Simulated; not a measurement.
**Density-of-states calculation, with input and output: ThPd$_{2}$B$_{2}$C**

- system: ThPd$_{2}$B$_{2}$C (6 atoms in the cell)
- method: DFT PBE, scalar-relativistic, plane waves, PAW, no spin polarisation

The structure derives from a Materials Project entry. It belongs to a series of runs on one base structure; here: no spin, no U: the state that is screened. Figures and captions count atoms from 1; the log counts them from 0 in places.

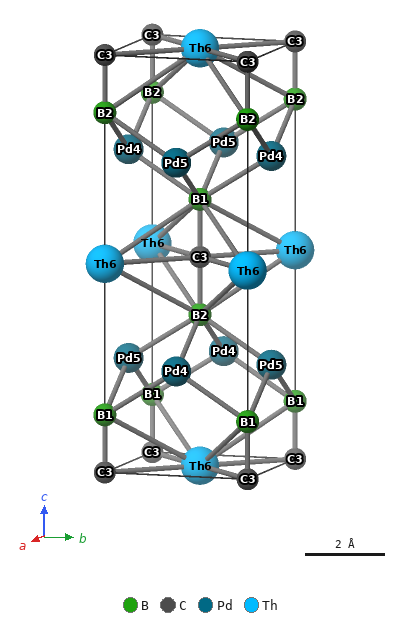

Figure 1. The input geometry (ball-and-stick view of the cell 2 times as large as that of the calculation, set on its symmetry axes, seen slightly off an axis; atoms are numbered from 1 in the order of the input).

Input file:
```yaml
crystal:
  lattice:
    - [-1.923768853, 1.923768853, 5.3919673411]
    - [1.923768853, -1.923768853, 5.3919673411]
    - [1.923768853, 1.923768853, -5.3919673411]
  atoms:
    - { symbol: B, position: [0.1380240054, 0.1380240054, 0.0] }
    - { symbol: B, position: [0.8619759946, 0.8619759946, 0.0] }
    - { symbol: C, position: [0.0, 0.0, 0.0] }
    - { symbol: Pd, position: [0.75, 0.25, 0.5] }
    - { symbol: Pd, position: [0.25, 0.75, 0.5] }
    - { symbol: Th, position: [0.5, 0.5, 0.0] }
basis:
  ecutwfc: 420
  ecutrho_ratio: 4
kpoints:
  mp_grid: { grid: [4, 4, 4] }
hamiltonian:
  xc: pbe
scf:
  occupations: { method: gaussian, width: 0.05 }
  n_extra_bands: 33
output:
  forces: true
  stress: true
  eigenvalues: true
  populations: true
  hubbard: { sites: [{ species: Th, l: f }] }
  dos: { projected: true, de: 0.02 }
  write_density: true
  write_potential: true
  elf: true
  volumetric_format: npy
```

Launched with:
```bash
dft run input.yaml --threads 8 --pin off --max-ram 12288MiB --backend cpu --events-out ev --progress --plain --runs-dir out
```

The program's output:
```
Th: projections on atomic orbitals take those of the free atom [Xe 4f14 5d10] 5f0 6s2 6p6 6d2 7s2, of charge +0.00 (hamiltonian.pseudopotentials.projection_atoms); the dataset's partial waves leave at most 9.8e-5 of an orbital's norm unspanned inside its sphere
scf.n_extra_bands = 33 over 29 filled bands (N_el = 58.0): the run solves 62 bands
Engine: dft, aarch64-unknown-linux-gnu
Pseudopotentials: kind: paw
Pseudopotential: B, paw, valence charge 3, recommended cutoff 420 eV (normal), B.paw
Pseudopotential: C, paw, valence charge 4, recommended cutoff 420 eV (normal), C.paw
Pseudopotential: Pd, paw, valence charge 18, recommended cutoff 420 eV (normal), Pd.paw
Pseudopotential: Th, paw, valence charge 12, recommended cutoff 420 eV (normal), Th.paw
Functional definition: PBE
  parameter kappa = 0.804
  parameter beta = 0.06672455060314922
  exchange = pbe_x(kappa = kappa, mu = beta*pi^2/3)
  correlation = pbe_c(beta = beta)
Crystal: 6 atoms, lattice volume = 79.820 Å³
Basis set: ecut = 420 eV, 1567 PW (Γ), exchange–correlation on 90×90×90 points (8 copies of the dense FFT grid, shifted against one another)
Bands: 62, of which v1, the nominal top of the filled ones, is band 29 counted from 1 (28 counted from 0)
Symmetry: 16 space group operations
Space group: I4/mmm (ITA 139), of the structure as read, at distance tolerance 4.3e-5 Å
k-points: 13 of 64
Non-local potential: B, projectors of the file, l = 0: 2, l = 1: 2, l = 2: 1
Non-local potential: C, projectors of the file, l = 0: 2, l = 1: 2, l = 2: 1
Non-local potential: Pd, projectors of the file, l = 0: 2, l = 1: 2, l = 2: 2, l = 3: 1
Non-local potential: Th, projectors of the file, l = 0: 3, l = 1: 2, l = 2: 2, l = 3: 3
PAW form: soft (Blöchl's): semilocal exchange-correlation on the pseudo side does not see the compensation charge
PAW one-centre angular grid: B, 110 points (default); XC on 64 Gauss nodes
PAW one-centre angular grid: C, 110 points (default); XC on 64 Gauss nodes
PAW one-centre angular grid: Pd, 590 points (default); XC on 64 Gauss nodes
PAW one-centre angular grid: Th, 590 points (default); XC on 64 Gauss nodes
Initial density: superposition of atomic densities (neutral atoms: chi_scale 0, normalization atom), corrected by the library's trained network
Initial wavefunctions: pseudopotential atomic-orbital guess
Functional: x = pbe(κ = 0.804, μ = 0.2195149727645171), c = pbe(β = 0.06672455060314922)
SCF iter   1: F=—  HF=-27745.190893 eV  |F-HF|=—  |Δ(HF+E_count)|=         —  Δρ=5.09e-3  dr2=2.93e-2  ethr=1.77e-3  ⟨swp⟩=5.2  Hψ=3150  notcnv=0  defer=174
preconditioner: auto → Resta (q_TF=auto, 2.587 Å⁻¹)  ε∞=3.7  [insulator: Δε(μ)=0.079 eV  Ē_g=16.011 eV  σ=0.050 eV  W_gap=0.51  n_scr=32 (ndim 8)  ℏωp=26.3 eV  f_vac=0.000  D(μ)=1.90/eV (n_scr^D=10)  ε∞_Penn≈3.7]
SCF iter   2: F=—  HF=-27745.189580 eV  |F-HF|=—  |Δ(HF+E_count)|=   1.31e-3  Δρ=2.73e-3  dr2=8.39e-3  ethr=5.06e-5  ⟨swp⟩=1.2  Hψ=939  notcnv=0  defer=278
SCF iter   3: F=—  HF=-27745.189065 eV  |F-HF|=—  |Δ(HF+E_count)|=   5.15e-4  Δρ=3.59e-4  dr2=9.55e-5  ethr=1.45e-5  ⟨swp⟩=2.2  Hψ=687  notcnv=0  defer=278
SCF iter   4: F=—  HF=-27745.189090 eV  |F-HF|=—  |Δ(HF+E_count)|=   2.52e-5  Δρ=8.80e-5  dr2=9.77e-6  ethr=1.65e-7  ⟨swp⟩=2.0  Hψ=701  notcnv=0  defer=278
SCF iter   5: F=—  HF=-27745.189090 eV  |F-HF|=—  |Δ(HF+E_count)|=   2.79e-7  Δρ=2.15e-5  dr2=2.80e-7  ethr=1.68e-8  ⟨swp⟩=2.2  Hψ=659  notcnv=0  defer=278
SCF iter   6: F=-27745.189090 eV  HF=-27745.189090 eV  |F-HF|=1.84e-8  |Δ(HF+E_count)|=   9.80e-8  Δρ=4.48e-6  dr2=2.27e-8  ethr=1.72e-10  ⟨swp⟩=17.2  Hψ=6483  notcnv=0
SCF 1 converged in 6 iterations: F = -27745.189090 eV  dr2 = 2.27e-8
  greatest PAW one-centre occupation: 0.999 electrons in one spin orbital (limit 2), on the Pd atom at site 4 (counted from 0), in its partial waves of l = 0
```

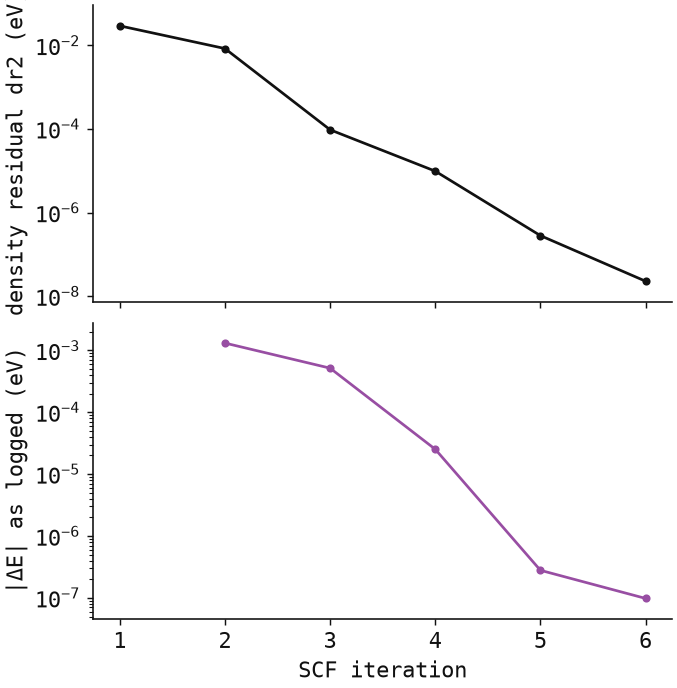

Figure 2. Convergence of the self-consistent field: density residual dr2 and size of the energy change against the SCF iteration. The residual falls at every step.

```
SCF converged after 6 iterations
Free energy (F): -27745.189090 eV
Harris-Foulkes:  -27745.189090 eV  (|F-HF|=1.84e-8)
Internal energy: -27745.186527 eV  (E = F + TS)
E sigma→0 (E₀):  -27745.187809 eV
Entropy (-TS):   -0.002563 eV (-0.427 meV/atom)
Fermi energy:    16.810678 eV
--- Per-component energies (eV) ---
  E_band       = -317.686611
  E_kinetic    = 1437.163307
  E_local      = -5642.538963  (includes V_loc(G=0)·N_el)
  E_nonlocal   = 638.942296
  E_hartree    = 2351.331351
  E_xc         = -840.661938
  E_vxc        = -739.602134  (∫ρ·V_xc dr)
  E_paw        = -19803.223581  (= ΣΔE_a)
  E_vpaw       = -714.326261  (= ΣTr[D̂ρ^β])
  E_aug_tail   = 0.000472  (compensation charges beyond the density's cutoff)
  E_ewald      = -5886.199472
  E_smearing   = -0.002563  (= −TS)
  E_closure    = -0.000000  (closes the sum)
  Σ components = -27745.189090   (vs F -27745.189090, Δ=0.00e0)
--- Forces (eV/Å), atoms counted from 1 ---
  atom   1  B      0.00000000     0.00000000     0.06378243
  atom   2  B      0.00000000     0.00000000    -0.06378243
  atom   3  C      0.00000000     0.00000000     0.00000000
  atom   4  Pd     0.00000000     0.00000000     0.00000000
  atom   5  Pd     0.00000000     0.00000000     0.00000000
  atom   6  Th     0.00000000     0.00000000     0.00000000
  max |Σ_I F_I| component: 2.78e-17 eV/Å
--- Stress (GPa, compression-positive) ---
        0.366895      -0.000000      -0.000000
       -0.000000       0.366895       0.000000
        0.000000      -0.000000      -0.749411
  P = ⅓ Tr σ = -0.0052 GPa (-0.052 kbar)
--- Band table (eV; the first three rows and the last of 13) ---
  k-point 0: bands = ["-68.4297", "-68.3869", "-34.2422", "-34.2422", "-34.1508", "-34.1004", "-34.0197", "-34.0197", "-22.8024", "-0.8302", "-0.5900", "-0.5900", "3.4002", "8.0339", "8.5128", "10.6005", "11.4451", "11.4451", "11.4548", "12.8817", "13.6891", "13.6891", "13.8119", "14.5837", "14.5837", "15.0371", "15.4666", "15.7117", "15.7117", "16.1477", "17.3835", "18.7755", "19.1278", "19.1900", "19.4304", "19.4304", "19.7400", "20.2844", "20.2844", "20.4896", "20.6982", "23.1973", "23.1973", "23.7276", "23.7276", "24.4280", "25.0897", "26.3197", "27.1445", "27.1445", "28.9234", "30.4246", "31.1944", "31.2237", "31.2237", "31.5246", "35.8511", "36.0222", "37.0536", "37.5296", "38.5833", "39.5742"]
  k-point 1: bands = ["-68.4189", "-68.3975", "-34.2566", "-34.1462", "-34.1380", "-34.1209", "-34.1128", "-34.0089", "-22.7679", "-1.1920", "-0.9459", "-0.7160", "4.3924", "7.9528", "9.5390", "10.5661", "11.2719", "12.1853", "12.1896", "12.2632", "12.6358", "12.8334", "13.3864", "14.0579", "14.0990", "14.2399", "14.6405", "15.8791", "16.6286", "16.8191", "17.6463", "18.9525", "19.0177", "19.1962", "19.2143", "19.2457", "19.4235", "20.8205", "21.0277", "21.2352", "21.2936", "22.1132", "22.8847", "23.0380", "25.3879", "25.5157", "25.9603", "26.2953", "28.1254", "28.4122", "29.6926", "29.7607", "30.1673", "31.7784", "33.7570", "33.8856", "34.7593", "35.2640", "35.8489", "36.1336", "36.9562", "37.1524"]
  k-point 2: bands = ["-68.4081", "-68.4081", "-34.2710", "-34.2710", "-34.1252", "-34.1251", "-33.9981", "-33.9981", "-22.7340", "-1.2969", "-1.2745", "-0.6153", "3.6355", "8.0144", "10.8214", "10.8252", "11.1515", "12.2028", "12.5830", "12.7996", "12.8338", "13.0373", "13.4150", "14.4202", "14.4243", "14.5187", "14.5291", "14.5516", "15.3339", "16.8637", "17.9211", "17.9794", "18.8264", "18.8591", "19.3746", "19.4247", "19.4485", "20.9988", "21.2550", "21.9804", "22.1688", "22.8288", "23.2544", "23.5820", "23.9773", "25.8337", "25.9648", "26.6438", "28.1410", "28.1450", "29.8137", "30.3745", "31.5030", "31.7785", "32.3258", "33.7460", "34.1405", "34.2671", "35.1969", "35.4584", "35.9012", "36.0584"]
  k-point 12: bands = ["-68.4297", "-68.3869", "-34.2422", "-34.2422", "-34.1509", "-34.1003", "-34.0197", "-34.0197", "-22.8010", "-0.9152", "-0.5825", "-0.5825", "3.5349", "7.4946", "9.6195", "10.2252", "11.3983", "11.3983", "11.4568", "12.8455", "12.8455", "13.2338", "14.1462", "14.4738", "14.8377", "14.8377", "15.0370", "16.1477", "16.8463", "17.8253", "17.8253", "18.2089", "19.1752", "19.1986", "19.5190", "19.5190", "19.7297", "19.9324", "19.9324", "20.3500", "21.3966", "21.3966", "21.9284", "22.2213", "22.2213", "24.1873", "25.6802", "26.6207", "28.2853", "29.2393", "29.8295", "29.8295", "32.9964", "33.3954", "33.5412", "34.6653", "34.6653", "34.9394", "34.9394", "36.3237", "37.4326", "37.4326"]
--- Löwdin populations: 6 sites ---
  site symbol       q [e]
     0      B      3.7867
     1      B      3.7867
     2      C      4.3918
     3     Pd     17.0512
     4     Pd     17.0512
     5     Th     11.6000
  spilling = 0.005731 (of n_electrons = 58.000000)
--- Occupation matrices: 1 shell (Löwdin-built; ε = 2.00e-2, provisional) ---
  Th5 f_5F: site group D4h (4/mmm)
  Th5 f_5F -      Tr n = 0.3036  λ = 0.023 0.026 0.026 0.033 0.050 0.072 0.072  [5× z3 0.20 Eu(0.40) | 2× xz2 0.35 Eu(1.00)]
  Tr n, λ and their labels are of the run-group-symmetrised matrices; stabiliser: 32 of 32 elements of G0×{1,Θ} (closed), max defect 1.8e-16 at τ = 4.2e-3
```

File populations.tsv:
```
# site	symbol	l	j	q
# orbitals = lowdin
# n_electrons = 58.000000
# spilling = 0.005731
# projection_atom_Th: [Xe 4f14 5d10] 5f0 6s2 6p6 6d2 7s2
0	B	0_2S	-	1.036942
0	B	1_2P	-	2.749803
1	B	0_2S	-	1.036942
1	B	1_2P	-	2.749803
2	C	0_2S	-	1.026592
2	C	1_2P	-	3.365200
3	Pd	0_4S	-	1.991320
3	Pd	1_4P	-	5.986576
3	Pd	2_4D	-	9.073288
4	Pd	0_4S	-	1.991320
4	Pd	1_4P	-	5.986576
4	Pd	2_4D	-	9.073288
5	Th	0_6S	-	1.940948
5	Th	0_7S	-	0.491284
5	Th	1_6P	-	5.966595
5	Th	2_6D	-	2.594023
5	Th	3_5F	-	0.607127
```

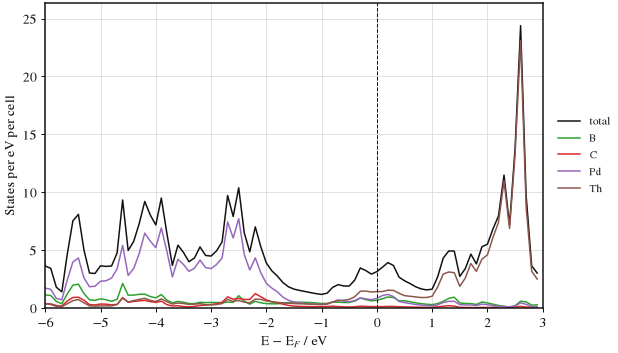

Figure 3. Density of states (projected on Löwdin-orthogonalised atomic shells), with energies from the Fermi level. There are states at the Fermi level: a metal at this level of theory.

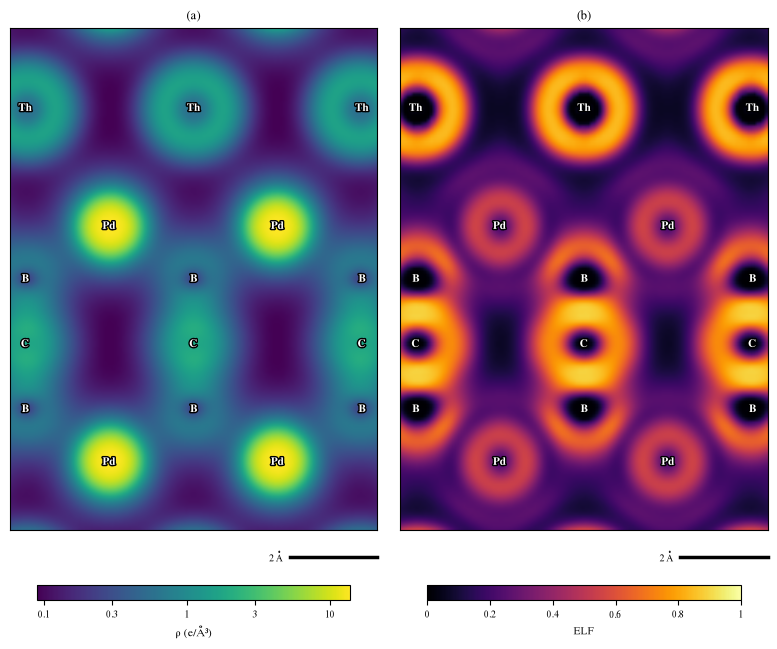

Figure 4. (a) valence electron density; (b) ELF on the (100) plane of the conventional cell. The section cuts through B, C, Pd and Th sites. B–Pd (2.27 Å): ρ at the midpoint is about 0.55 e/Å³, with its minimum of 0.48 e/Å³ about 1.0 Å from B; the ELF is about 0.30 at the midpoint. Away from the nuclei the density in this plane falls to 0.09 e/Å³ at its lowest. The strong features right at Pd and Th lie inside the PAW spheres (semicore, d or f shells) and say nothing about bonding. In a PAW calculation such maps are meaningful between the atoms, not at the nuclei.

Key numbers:

```tsv
quantity	value
outcome	converged
space group (tolerance 0.01 Å)	I4/mmm (139)
electrons treated	58
free energy	−27745.1891 eV
Fermi energy	16.811 eV
gap on the k-point mesh	none (metallic)
pressure	−0.01 GPa
largest force (length of the vector)	0.064 eV/Å
hardware	8 threads of Arm Neoverse V1, 24 GiB of memory available, shared host
wall time	1.2 s (CPU time 6.7 s)
peak memory	0.56 GiB
```

Remarks:

Spin–orbit coupling is left out, which matters for Th. The k-point mesh is coarse for a cell of this size, so the results may not be converged.
